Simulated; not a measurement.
# Cd_Al in AlN: formation energy and charge states

Cd on an Al site (Cd_Al) in AlN (P6₃mc), in a supercell of 72 atoms. The energies are r²SCAN results of an electronic-structure code. Formation energies are given with chemical potentials of the pure elements. For Al that is the Al-rich limit. Other conditions shift all charge states alike, by an amount that depends on the compounds of Cd too. Each straight piece belongs to one charge state, whose charge is the slope; dots mark the transition levels.

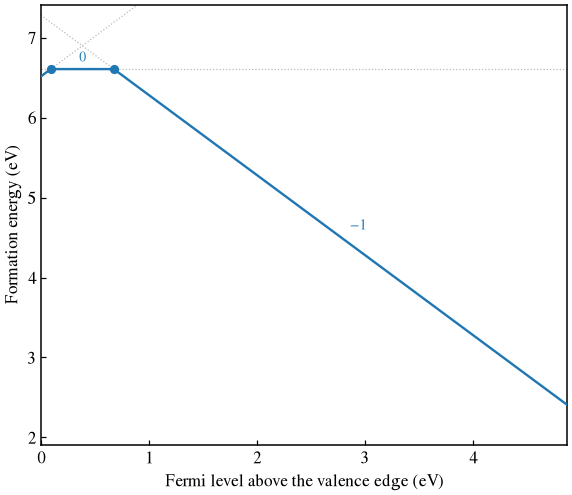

As the Fermi level rises through the gap, the lowest state goes +1 → 0 → −1. The transition levels are ε(+1/0) = 0.09 eV and ε(0/−1) = 0.68 eV, counted from the valence edge. ε(+1/0) lies so close to a band edge that a cell of 72 atoms can't tell it from a shallow level.

Charge states from +1 to −1 were run. The corrections for finite cell size reach 0.49 eV. The gap is 4.88 eV in r²SCAN, as a rule still less than the measured one. The chemical potential of Cd is that of the pure element; where a compound with the host's elements holds it more firmly, the true limit is lower, which raises all these energies alike and leaves the levels alone.

Values given without a source come from calculations.

Wall times in the study that this comes from, which may hold more runs than are used here, all on 4 threads of Arm Neoverse V1, shared host:

| run | level | formula | atoms | charge | k-mesh | cutoff | runs | wall time |
| --- | --- | --- | --- | --- | --- | --- | --- | --- |
| relaxation of atoms | r2SCAN | Al35CdN36 | 72 | -1 | 1×1×1 | 500 eV | 1 | 2.1 min |
| relaxation of atoms | r2SCAN, spin-polarised | Al35CdN36 | 72 | 0 | 1×1×1 | 500 eV | 1 | 4.4 min |
| relaxation of atoms | r2SCAN | Al35CdN36 | 72 | +1 | 1×1×1 | 500 eV | 1 | 3.1 min |
| relaxation of atoms | r2SCAN, spin-polarised | Al35CdN36 | 72 | +1 | 1×1×1 | 500 eV | 1 | 3.8 min |
| relaxation of atoms and bands | r2SCAN | AlN | 8 | 0 | 3×3×1 | 500 eV | 1 | 12 s |
| SCF, from a saved state | r2SCAN | Al35CdN36 | 72 | -1 | 2×2×2 | 500 eV | 1 | 96 s |
| SCF, from a saved state | r2SCAN, spin-polarised | Al35CdN36 | 72 | 0 | 2×2×2 | 500 eV | 3 | 4.7 to 5.3 min each |
| SCF and fields at the nuclei, from a saved state | r2SCAN, spin-polarised | Al35CdN36 | 72 | 0 | 2×2×2 | 500 eV | 1 | 4.3 min |
| SCF, from a saved state | r2SCAN | Al35CdN36 | 72 | +1 | 2×2×2 | 500 eV | 1 | 1.8 min |
| SCF and fields at the nuclei, from a saved state | r2SCAN, spin-polarised | Al35CdN36 | 72 | +1 | 2×2×2 | 500 eV | 1 | 4.4 min |
| SCF and bands | r2SCAN | AlN | 8 | 0 | 6×6×2 | 500 eV | 1 | 8.7 s |
| place-levels (post-processing) | r2SCAN | Al35CdN36 | 72 | 0 | – | – | 1 | 0.56 s |

Each time is that of one step. Some steps read the files of earlier runs, which need not all be listed here.
